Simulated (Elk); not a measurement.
# LiF: ε₂ on two meshes of k-points

Griceite (LiF), cubic, space group Fm3̄m (No. 225), a = 4.028 Å. Two runs with PBEsol in Elk differ in the mesh of k-points alone. The plot shows ε₂, with Lorentzian lines of 0.20 eV full width.

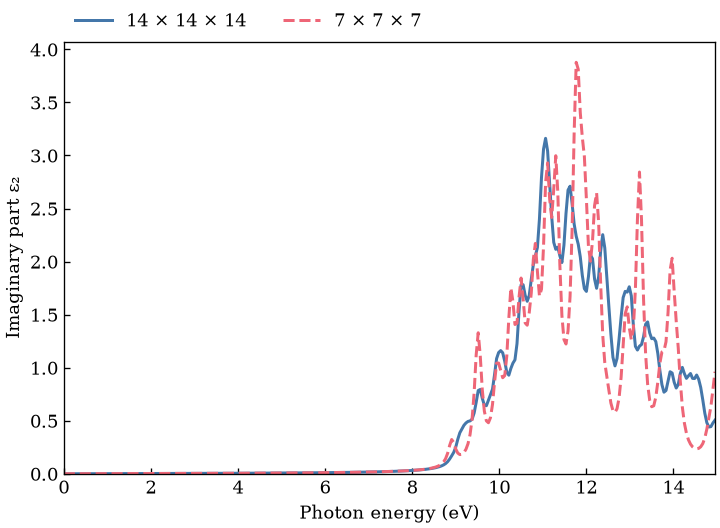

The two curves differ by up to 43 % of the tallest peak. The coarse mesh has peaks at 9.5, 11.8, 13.2 and 14.0 eV where the fine one gives less than two thirds of the height. With few points each transition shows as a line of its own, so such peaks belong largely to the sampling, not to the crystal. The finer curve still shows ripples too, so it isn't settled either. The dielectric constant ε∞ is less sensitive: 2.06 on both meshes.

Unless a measurement is named, the values are calculated.

Measured cost of this study's runs, whether or not they are used above (Elk, PBEsol, LAPW, LiF, 2 atoms), all on 4 threads of Arm Neoverse V1, shared host:

| run | k-mesh | wall time |
| --- | --- | --- |
| SCF | 14×14×14 | 7.5 s |
| independent-particle spectrum | 14×14×14 | 1.7 s |
| SCF | 7×7×7 | 1.6 s |
| independent-particle spectrum | 7×7×7 | 0.28 s |

Each time is that of one step. Some steps read the files of earlier runs, which need not all be listed here.
